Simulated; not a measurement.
# GaN (F-43m): Na_Ga, q = +1

How does the lattice of GaN (F-43m) respond to Na_Ga at charge +1, and which states lie at the filling edge? The model is a cell of 54 host atoms with 1 Ga taken out and 1 Na put in.

Method: plane-wave PAW DFT, r2SCAN; relaxation and single points of a defect supercell at fixed charge in a uniform background.

In doubt: warnings of the run leave room for a lower electronic state, so energies may not be the lowest and differences between runs may mislead.

**1. Starting point**

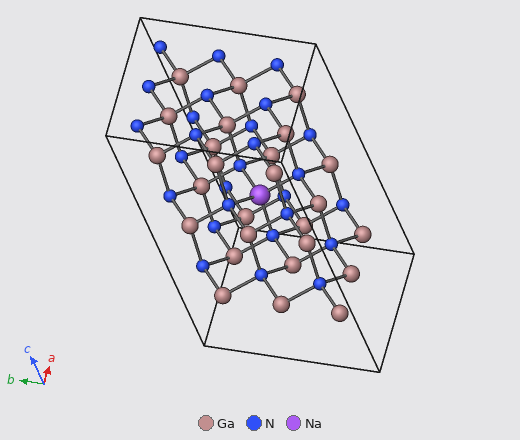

The cell as given, from a free direction (gallium pink, nitrogen blue, sodium purple).

The cell holds 54 atoms: 26 Ga, 27 N and 1 Na. Its edges and angles: a = 9.542 Å, b = 9.542 Å, c = 9.542 Å, α = 60.0°, β = 60.0°, γ = 60.0°. It derives from GaN (space group F-43m). Nearest the centre at fractional (0.333, 0.667, 0.667): Na35 at 0.00 Å, N30 at 1.95 Å, N18 at 1.95 Å, N34 at 1.95 Å, N36 at 1.95 Å, Ga33 at 3.18 Å, Ga51 at 3.18 Å, Ga29 at 3.18 Å. The cell carries charge +1.

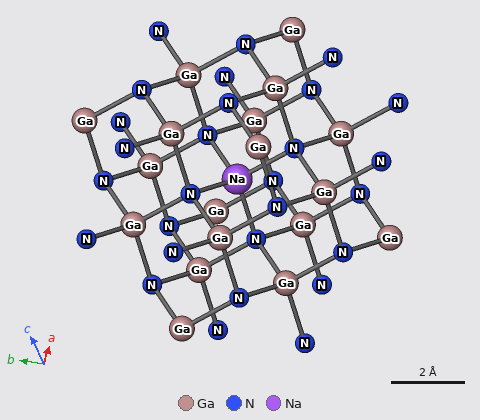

The atoms within 5 Å of the centre.

Structure file:

```xyz
54
Lattice="0.0000 6.7473 6.7473 6.7473 0.0000 6.7473 6.7473 6.7473 0.0000" Properties=species:S:1:pos:R:3 pbc="T T T"
Ga    0.0000    0.0000    0.0000
N     1.1245    1.1245    1.1245
Ga    2.2491    2.2491    0.0000
N     3.3736    3.3736    1.1245
Ga    4.4982    4.4982    0.0000
N     5.6227    5.6227    1.1245
Ga    2.2491    0.0000    2.2491
N     3.3736    1.1245    3.3736
Ga    4.4982    2.2491    2.2491
N     5.6227    3.3736    3.3736
Ga    6.7473    4.4982    2.2491
N     7.8718    5.6227    3.3736
Ga    4.4982    0.0000    4.4982
N     5.6227    1.1245    5.6227
Ga    6.7473    2.2491    4.4982
N     7.8718    3.3736    5.6227
Ga    8.9964    4.4982    4.4982
N    10.1209    5.6227    5.6227
Ga    0.0000    2.2491    2.2491
N     1.1245    3.3736    3.3736
Ga    2.2491    4.4982    2.2491
N     3.3736    5.6227    3.3736
Ga    4.4982    6.7473    2.2491
N     5.6227    7.8718    3.3736
Ga    2.2491    2.2491    4.4982
N     3.3736    3.3736    5.6227
Ga    4.4982    4.4982    4.4982
N     5.6227    5.6227    5.6227
Ga    6.7473    6.7473    4.4982
N     7.8718    7.8718    5.6227
Ga    4.4982    2.2491    6.7473
N     5.6227    3.3736    7.8718
Ga    6.7473    4.4982    6.7473
N     7.8718    5.6227    7.8718
Na    8.9964    6.7473    6.7473
N    10.1209    7.8718    7.8718
Ga    0.0000    4.4982    4.4982
N     1.1245    5.6227    5.6227
Ga    2.2491    6.7473    4.4982
N     3.3736    7.8718    5.6227
Ga    4.4982    8.9964    4.4982
N     5.6227   10.1209    5.6227
Ga    2.2491    4.4982    6.7473
N     3.3736    5.6227    7.8718
Ga    4.4982    6.7473    6.7473
N     5.6227    7.8718    7.8718
Ga    6.7473    8.9964    6.7473
N     7.8718   10.1209    7.8718
Ga    4.4982    4.4982    8.9964
N     5.6227    5.6227   10.1209
Ga    6.7473    6.7473    8.9964
N     7.8718    7.8718   10.1209
Ga    8.9964    8.9964    8.9964
N    10.1209   10.1209   10.1209
```

The host's dielectric constants go in as inputs: 6.00 for the electrons alone, 10.56 with the ions, computed on the host (DFPT, PBEsol, on the r2SCAN cell), and a cell off the functional's own equilibrium shifts the ionic part.

The cell's shortest repeat is 9.5 Å.

The run is spin-polarised, with the moment locked to 1 μB.

**2. Relaxation, r2SCAN**

Random displacements of about 0.05 Å break the site symmetry at the start, so that the relaxation can reach a distorted minimum if there is one. Forces are taken on a 2×2×2 shifted mesh. The cell holds 1 electron fewer than the neutral one, with a uniform background that keeps it neutral on the whole. The electron count is odd, so at least one spin is unpaired; this run locks the moment at 1 μB.

A first try with fixed occupations did not converge (122 cycles in all, 23 min). This run has a Fermi–Dirac width of 0.01 eV.

qp1_M1.relax_smeared/input.yaml reads:

```yaml
crystal:
  lattice:
    - [0.0, 6.74729083, 6.74729083]
    - [6.74729083, 0.0, 6.74729083]
    - [6.74729083, 6.74729083, 0.0]
  atoms:
    - { symbol: Ga, position: [0.0, 0.0, 0.0] }
    - { symbol: "N", position: [0.08333333, 0.08333333, 0.08333333] }
    - { symbol: Ga, position: [0.0, 0.0, 0.33333333] }
    - { symbol: "N", position: [0.08333333, 0.08333333, 0.41666667] }
    - { symbol: Ga, position: [0.0, 0.0, 0.66666667] }
    - { symbol: "N", position: [0.08333333, 0.08333333, 0.75] }
    - { symbol: Ga, position: [0.0, 0.33333333, 0.0] }
    - { symbol: "N", position: [0.08333333, 0.41666667, 0.08333333] }
    - { symbol: Ga, position: [0.0, 0.33333333, 0.33333333] }
    - { symbol: "N", position: [0.08333333, 0.41666667, 0.41666667] }
    - { symbol: Ga, position: [0.0, 0.33333333, 0.66666667] }
    - { symbol: "N", position: [0.08333333, 0.41666667, 0.75] }
    - { symbol: Ga, position: [0.0, 0.66666667, 0.0] }
    - { symbol: "N", position: [0.08333333, 0.75, 0.08333333] }
    - { symbol: Ga, position: [0.0, 0.66666667, 0.33333333] }
    - { symbol: "N", position: [0.08333333, 0.75, 0.41666667] }
    - { symbol: Ga, position: [0.0, 0.66666667, 0.66666667] }
    - { symbol: "N", position: [0.08333333, 0.75, 0.75] }
    - { symbol: Ga, position: [0.33333333, 0.0, 0.0] }
    - { symbol: "N", position: [0.41666667, 0.08333333, 0.08333333] }
    - { symbol: Ga, position: [0.33333333, 0.0, 0.33333333] }
    - { symbol: "N", position: [0.41666667, 0.08333333, 0.41666667] }
    - { symbol: Ga, position: [0.33333333, 0.0, 0.66666667] }
    - { symbol: "N", position: [0.41666667, 0.08333333, 0.75] }
    - { symbol: Ga, position: [0.33333333, 0.33333333, 0.0] }
    - { symbol: "N", position: [0.41666667, 0.41666667, 0.08333333] }
    - { symbol: Ga, position: [0.33333333, 0.33333333, 0.33333333] }
    - { symbol: "N", position: [0.41666667, 0.41666667, 0.41666667] }
    - { symbol: Ga, position: [0.33333333, 0.33333333, 0.66666667] }
    - { symbol: "N", position: [0.41666667, 0.41666667, 0.75] }
    - { symbol: Ga, position: [0.33333333, 0.66666667, 0.0] }
    - { symbol: "N", position: [0.41666667, 0.75, 0.08333333] }
    - { symbol: Ga, position: [0.33333333, 0.66666667, 0.33333333] }
    - { symbol: "N", position: [0.41666667, 0.75, 0.41666667] }
    - { symbol: Na, position: [0.33333333, 0.66666667, 0.66666667] }
    - { symbol: "N", position: [0.41666667, 0.75, 0.75] }
    - { symbol: Ga, position: [0.66666667, 0.0, 0.0] }
    - { symbol: "N", position: [0.75, 0.08333333, 0.08333333] }
    - { symbol: Ga, position: [0.66666667, 0.0, 0.33333333] }
    - { symbol: "N", position: [0.75, 0.08333333, 0.41666667] }
    - { symbol: Ga, position: [0.66666667, 0.0, 0.66666667] }
    - { symbol: "N", position: [0.75, 0.08333333, 0.75] }
    - { symbol: Ga, position: [0.66666667, 0.33333333, 0.0] }
    - { symbol: "N", position: [0.75, 0.41666667, 0.08333333] }
    - { symbol: Ga, position: [0.66666667, 0.33333333, 0.33333333] }
    - { symbol: "N", position: [0.75, 0.41666667, 0.41666667] }
    - { symbol: Ga, position: [0.66666667, 0.33333333, 0.66666667] }
    - { symbol: "N", position: [0.75, 0.41666667, 0.75] }
    - { symbol: Ga, position: [0.66666667, 0.66666667, 0.0] }
    - { symbol: "N", position: [0.75, 0.75, 0.08333333] }
    - { symbol: Ga, position: [0.66666667, 0.66666667, 0.33333333] }
    - { symbol: "N", position: [0.75, 0.75, 0.41666667] }
    - { symbol: Ga, position: [0.66666667, 0.66666667, 0.66666667] }
    - { symbol: "N", position: [0.75, 0.75, 0.75] }
  host:
    repeats: [3, 3, 3]
    atoms:
      - { symbol: Ga, position: [0.0, 0.0, 0.0] }
      - { symbol: "N", position: [0.25, 0.25, 0.25] }
total_charge: 1
basis:
  ecutwfc: 500
  xc_grid: 2
hamiltonian:
  xc: r2scan
  pseudopotentials: { kind: paw, paw: { folder: soft_1 } }
kpoints:
  mp_grid: { grid: [2, 2, 2], shift: [0.5, 0.5, 0.5] }
magnetization:
  spin_polarized: true
  initial_magnetization: 1
  spin_locking: { lock_magnetization: hard }
scf:
  occupations: { method: fermi_dirac, width: 0.01 }
  max_iter: 60
output:
  forces: true
  charged_corrections:
    epsilon: 6.0
    static_epsilon: 10.56
    defect_position: [0.333333, 0.666667, 0.666667]
relax:
  f_tol: 0.02
  max_steps: 80
  random_displacement: { amplitude: 0.05, seed: 2288 }
checkpoint:
  write: "../qp1_M1.relax_smeared.run"
  compress: false
  write_wavefunctions: true
  write_every: 100000
```

Command:

```bash
> dft run input.yaml --threads 4 --pin off --max-ram 15073MiB --backend cpu --events-out ev --progress --plain --runs-dir out
```

Numbers of over 12 decimals in the logs are rounded to 6 here.

The program printed:

```text
[... repeated set-up lines and file paths are left out, and long positions are rounded to six places ...]
Warning: This run holds its total moment fixed (magnetization.spin_locking.lock_magnetization: hard) and mixes its density by anderson or broyden (scf.mixing.algorithm, typed or taken by auto). [...]
Engine: dft, aarch64-unknown-linux-gnu
Pseudopotentials: kind: paw
Pseudopotential: Ga, paw, valence charge 13, recommended cutoff 500 eV (meta_gga), soft_1/Ga.paw
Pseudopotential: N, paw, valence charge 5, recommended cutoff 500 eV (meta_gga), soft_1/N.paw
Pseudopotential: Na, paw, valence charge 9, recommended cutoff 500 eV (meta_gga), soft_1/Na.paw
Functional definition: r2SCAN
  parameter k0 = 0.174
  parameter k1 = 0.065
  parameter a1 = 4.9479
  exchange = r2scan_x(k0 = k0, k1 = k1, a1 = a1)
  correlation = r2scan_c
Crystal: 54 atoms, lattice volume = 614.353 Å³
Basis set: ecut = 500 eV, 15593 PW (Γ), exchange–correlation on 144×144×144 points (8 copies of the dense FFT grid, shifted against one another)
Bands: 295, of which v1, the nominal top of the filled ones, is band 241 counted from 1 (240 counted from 0)
Symmetry: 1 space group operations
k-points: 4 of 8 (time reversal used)
Non-local potential: Ga, projectors of the file, l = 0: 2, l = 1: 2, l = 2: 3, l = 3: 1
Non-local potential: N, projectors of the file, l = 0: 2, l = 1: 2, l = 2: 1
Non-local potential: Na, projectors of the file, l = 0: 3, l = 1: 2, l = 2: 1
PAW form: soft (Blöchl's): semilocal exchange-correlation on the pseudo side does not see the compensation charge
PAW frozen core: Ga, regenerated for the run's functional (the file was generated under x = pbe(κ = 0.804, μ = 0.219515), c = pbe(β = 0.066725))
PAW frozen core: N, regenerated for the run's functional (the file was generated under x = pbe(κ = 0.804, μ = 0.219515), c = pbe(β = 0.066725))
PAW frozen core: Na, regenerated for the run's functional (the file was generated under x = pbe(κ = 0.804, μ = 0.219515), c = pbe(β = 0.066725))
PAW one-centre angular grid: Ga, 590 points (default); XC on 160 Gauss nodes
PAW one-centre angular grid: N, 302 points (default); XC on 160 Gauss nodes
PAW one-centre angular grid: Na, 302 points (default); XC on 317 of its mesh's 2451 points in the sphere
Initial density: superposition of atomic densities (chi_scale 0.1, normalization cell, long waves kept (reshape's long-wave potential 0.06 eV rms))
Starting moments: Σ|m| = 1 μB on 54 of 54 sites
Initial wavefunctions: pseudopotential atomic-orbital guess
Functional: x = r2scan, c = r2scan; τ floored in thin density (d = 2e-4 eV/Å³)
SCF iter   1: F=—  HF=-110476.321258 eV  |F-HF|=—  |Δ(HF+E_count)|=         —  Δρ=6.05e-2 (↑5.97e-2 ↓6.05e-2)  dr2=7.49e1  dr2_τ=1.79e0  dr2_m=3.16e-2  M=1.000 μB ∫|m|=1.020 μB  β_m=1.20  ethr=3.10e-3  ⟨swp⟩=5.5  Hψ=7347  notcnv=0  defer=28
preconditioner: auto → Kerker (q_TF=auto, 2.619 Å⁻¹)  [metal: Δε(μ)=0.009 eV  Ē_g=18.048 eV  σ=0.010 eV  W_gap=0.23  n_scr=168 (ndim 8)  ℏωp=32.8 eV  f_vac=0.000  D(μ)=14.04/eV (n_scr^D=88)]
spin=Collinear: Kerker preconditioning applied to the charge; magnetization (m = ρ↑ − ρ↓) channel mixes plain (no charge-response kernel on spin).
SCF iter   2: F=—  HF=-110465.460259 eV  |F-HF|=—  |Δ(HF+E_count)|=    1.09e1  Δρ=4.10e-2 (↑4.10e-2 ↓4.03e-2)  dr2=3.18e1  dr2_τ=1.01e-1  dr2_m=3.01e-2  M=1.000 μB ∫|m|=1.209 μB  β_m=1.20  ethr=3.10e-3  ⟨swp⟩=2.0  Hψ=4478  notcnv=0  defer=386  κ⁻¹=1.0e0(r=1)
SCF iter   3: F=—  HF=-110461.480208 eV  |F-HF|=—  |Δ(HF+E_count)|=    3.98e0  Δρ=1.96e-2 (↑1.80e-2 ↓1.96e-2)  dr2=6.54e0  dr2_τ=3.92e-2  dr2_m=3.50e-2  M=1.000 μB ∫|m|=1.656 μB  β_m=1.20  ethr=3.10e-3  ⟨swp⟩=2.5  Hψ=3944  notcnv=0  defer=386  κ⁻¹=1.1e-1(r=2)
SCF iter   4: F=—  HF=-110461.189359 eV  |F-HF|=—  |Δ(HF+E_count)|=   2.91e-1  Δρ=1.07e-2 (↑1.07e-2 ↓1.06e-2)  dr2=2.33e0  dr2_τ=1.67e-2  dr2_m=4.74e-3  M=1.000 μB ∫|m|=2.263 μB  β_m=1.20  ethr=1.36e-3  ⟨swp⟩=2.5  Hψ=2775  notcnv=0  defer=382  κ⁻¹=1.6e-2(r=3)
SCF iter   5: F=—  HF=-110461.221562 eV  |F-HF|=—  |Δ(HF+E_count)|=   3.22e-2  Δρ=5.24e-3 (↑5.24e-3 ↓5.19e-3)  dr2=6.30e-1  dr2_τ=6.76e-3  dr2_m=6.37e-3  M=1.000 μB ∫|m|=2.486 μB  β_m=1.20  ethr=4.84e-4  ⟨swp⟩=2.0  Hψ=2415  notcnv=0  defer=382  κ⁻¹=7.3e-3(r=4)
SCF iter   6: F=—  HF=-110461.329727 eV  |F-HF|=—  |Δ(HF+E_count)|=   1.08e-1  Δρ=6.49e-3 (↑3.39e-3 ↓6.49e-3)  dr2=5.45e-1  dr2_τ=4.29e-3  dr2_m=3.22e-2  M=1.000 μB ∫|m|=2.428 μB  β_m=1.20  ethr=1.31e-4  ⟨swp⟩=2.4  Hψ=2984  notcnv=0  defer=382  κ⁻¹=2.1e-3(r=5)
SCF iter   7: F=—  HF=-110461.337438 eV  |F-HF|=—  |Δ(HF+E_count)|=   7.71e-3  Δρ=6.29e-3 (↑3.32e-3 ↓6.29e-3)  dr2=5.37e-1  dr2_τ=3.86e-3  dr2_m=2.92e-2  M=1.000 μB ∫|m|=2.440 μB  β_m=1.20  ethr=1.13e-4  ⟨swp⟩=1.4  Hψ=1981  notcnv=0  defer=382  κ⁻¹=2.3e-5(r=6)
SCF iter   8: F=—  HF=-110461.361704 eV  |F-HF|=—  |Δ(HF+E_count)|=   2.43e-2  Δρ=4.78e-3 (↑3.02e-3 ↓4.78e-3)  dr2=3.59e-1  dr2_τ=2.04e-3  dr2_m=1.48e-2  M=1.000 μB ∫|m|=2.641 μB  β_m=1.20  ethr=1.12e-4  ⟨swp⟩=2.0  Hψ=3680  notcnv=0  defer=382  κ⁻¹=1.6e-5(r=7)
[...]
relax step   7: F+E_penalty+E_count = -110464.80698368 eV  Δ(F+E_penalty+E_count) = -9.195e-5 eV  max|allowed force component| = 5.270e-3 eV/Å  Δτ_max = 0.0021 Å  (8 SCF iters, accepted)
[...]
relax step   8: F+E_penalty+E_count = -110464.80700191 eV  Δ(F+E_penalty+E_count) = -1.823e-5 eV  max|allowed force component| = 1.171e-3 eV/Å  Δτ_max = 0.0016 Å  (7 SCF iters, accepted)
NSCF: frozen V_eff on 4 k-points
the band table was solved once a step of the walk had ended and its energy, with any forces and stress, was formed, with the checks that follow a solve (8600 applications of the Hamiltonian). They found nothing against the state; [...]
iter 1 solved again at ethr=1.43e-11 eV; its pass at ethr=3.10e-3 eV (dr2=6.87e-8 eV) is discarded
SCF iter   1: F=—  HF=-110464.807002 eV  |F-HF|=—  |Δ(HF+E_count)|=         —  Δρ=1.99e-6 (↑1.81e-6 ↓1.99e-6)  dr2=6.87e-8  dr2_τ=4.81e-10  dr2_m=1.72e-9  M=1.000 μB ∫|m|=3.076 μB  β_m=1.20  ethr=1.43e-11  ⟨swp⟩=1.0  Hψ=6568  notcnv=0
SCF iter   2: F=-110464.807002 eV  HF=-110464.807002 eV  |F-HF|=6.74e-9  |Δ(HF+E_count)|=   6.64e-9  Δρ=1.57e-6 (↑1.38e-6 ↓1.57e-6)  dr2=4.89e-8  dr2_τ=2.06e-10  dr2_m=6.39e-10  M=1.000 μB ∫|m|=3.076 μB  ethr=1.43e-11  ⟨swp⟩=2.6  Hψ=4321  notcnv=0
SCF 9 converged in 2 iterations: F = -110464.807002 eV  dr2 = 4.89e-8
NSCF: frozen V_eff on 4 k-points
the band table was solved once a step of the walk had ended and its energy, with any forces and stress, was formed, with the checks that follow a solve (6997 applications of the Hamiltonian). They found nothing against the state; [...]
SCF converged after 2 iterations
Stability not checked: this state was not tested for a lower state beside it, because the mixer in use, unlike msr1, does not test its closes by its own steps (another_mixer; see scf.mixing.algorithm and scf.lower_state_search)
Magnetization: 1.0000 μB (241.0000 up, 240.0000 down)
Absolute magnetization: 3.0877 μB (∫|ρ↑−ρ↓|, with the PAW one-centre terms)
Spin contamination: 0.9429 ħ² per cell (⟨S²⟩ above its minimum at these occupations)
Per-site moments (μB) at R_I (Å): [(8.780185554164795e-5, 0.802943), (0.00363432, 0.801017), (9.690741856073671e-5, 0.802848), [... 51 left out ...]
Free energy (F): -110464.807002 eV
Harris-Foulkes:  -110464.807002 eV  (|F-HF|=6.74e-9)
Internal energy: -110464.807002 eV  (E = F + TS)
E sigma→0 (E₀):  -110464.807002 eV
Fermi energy:    9.338636 (↑ 9.407396, ↓ 9.338487) eV
--- Per-component energies (eV) ---
  E_band       = -628.551633
  E_kinetic    = 6484.384056
  E_local      = -38653.520272  (includes V_loc(G=0)·N_el)
  E_nonlocal   = -1061.321096
  E_hartree    = 24021.427795
  E_xc         = -3096.741433
  E_vxc        = -3762.854795  (∫ρ·V_xc dr)
  E_paw        = -56102.574664  (= ΣΔE_a)
  E_vpaw       = -11885.331819  (= ΣTr[D̂ρ^β])
  E_aug_tail   = 0.000392  (compensation charges beyond the density's cutoff)
  E_vtau       = 207.236245  (kinetic-family band-sum trace: ∫τ·v_τ [+ j·A + Jᵃ·Aᵃ] dr)
  E_ewald      = -42038.657563
  E_core_change = -17.804216  (= ΣΔE_core)
  E_smearing   = -0.000000  (= −TS)
  E_closure    = -0.000000  (closes the sum)
  E_deformation_potential = 17.968270  (in the stress; not in F)
  Σ components = -110464.807002   (vs F -110464.807002, Δ=0.00e0)
--- Forces (eV/Å), atoms counted from 1 ---
  atom   1  Ga    -0.00030295     0.00004077    -0.00004032
  atom   2  N     -0.00020609    -0.00013440    -0.00024608
  [... 14 atoms left out ...]
  atom  17  Ga     0.00072558     0.00066789     0.00058357
  atom  18  N     -0.00088450    -0.00000924     0.00078816
  [... 6 atoms left out ...]
  atom  25  Ga     0.00013878     0.00037326    -0.00050338
  [... 3 atoms left out ...]
  atom  29  Ga     0.00029882     0.00040343     0.00019214
  atom  30  N     -0.00085218    -0.00031742    -0.00016504
  [... 2 atoms left out ...]
  atom  33  Ga     0.00040256     0.00059711     0.00064548
  atom  34  N      0.00094131    -0.00096847    -0.00017206
  atom  35  Na     0.00010348     0.00029161    -0.00012895
  atom  36  N      0.00037648    -0.00062886     0.00042288
  [... 10 atoms left out ...]
  atom  47  Ga    -0.00017983     0.00036988    -0.00075827
  [... 7 atoms left out ...]
  max |Σ_I F_I| component: 6.86e-3 eV/Å
--- Charged-cell corrections in eV (Makov–Payne, q = +1.000 e, ε = 10.560) ---
  F (periodic)     = -110464.807002  (uncorrected; the corrections below are reported, never added to it)
  E_corr1          = +0.231646  (monopole, q²α_M/2εL)
  F Makov-Payne    = -110464.575356  (F + E_corr1; no measured alignment; for a localised charge, not one spread in a band: unchecked)
  no potential alignment in this run, which stands beside a crystal: run the host's input off dft write-host-input, and read the two finished runs by dft place-levels (neither reads a slab, a wire or a sheet, whose cell leaves a vacuum)
--- Band table (eV; the first three rows and the last of 8) ---
  k-point 0 ↑: bands = ["-43.1959", "-13.6911", "-13.6894", "-13.6749", [... 287 left out ...] "18.6290", "18.7283", "19.0252", "19.6144"]
  k-point 1 ↑: bands = ["-43.1959", "-13.6911", "-13.6894", "-13.6749", [... 287 left out ...] "18.4239", "18.4901", "19.0905", "19.2778"]
  [... further k-points left out ...]
--- Relaxed structure (8 steps of the walk, 8 accepted, 0 SCFs on fresh bases) ---
  F+E_penalty+E_count = -110464.80700191 eV   max|allowed force component| = 1.171e-3 eV/Å
  atoms:
    - { symbol: Ga, position: [-0.000187, 0.001199, 6.956252264070232e-5] }
    - { symbol: N, position: [0.083441, 0.084446, 0.083132] }
    [... 14 atoms left out ...]
    - { symbol: Ga, position: [-0.001795, 0.666283, 0.664511] }
    - { symbol: N, position: [0.049165, 0.761779, 0.761353] }
    [... 6 atoms left out ...]
    - { symbol: Ga, position: [0.330743, 0.331989, 0.007791] }
    [... 3 atoms left out ...]
    - { symbol: Ga, position: [0.330568, 0.331635, 0.663731] }
    - { symbol: N, position: [0.429716, 0.378353, 0.762884] }
    [... 2 atoms left out ...]
    - { symbol: Ga, position: [0.331347, 0.666283, 0.331382] }
    - { symbol: N, position: [0.428174, 0.761756, 0.382380] }
    - { symbol: Na, position: [0.333364, 0.663590, 0.666582] }
    - { symbol: N, position: [0.426845, 0.760328, 0.760013] }
    [... 10 atoms left out ...]
    - { symbol: Ga, position: [0.674628, 0.331991, 0.663906] }
    [... 7 atoms left out ...]
```

The job ended after 43 min (4 threads of Arm Neoverse V1, shared host; peak memory 7.4 GiB).

(Part 1 of 2 ends here.)

[Logs are printed without paths, hosts, clocks, repeated set-up lines and the standing remarks that a program may print on its own settings, such as how far it seeks lower states.]

[Hosts, paths, dates, database ids (printed as entryN), source tags and the programs' standing remarks are cut or masked in the printed files.]

[A defect's name tells the site on which it was built; relaxed atoms can leave that site.]

[For some hosts the program warned that the k-mesh of the response run may be too coarse for force constants and the static dielectric constant; such warnings are not shown here.]
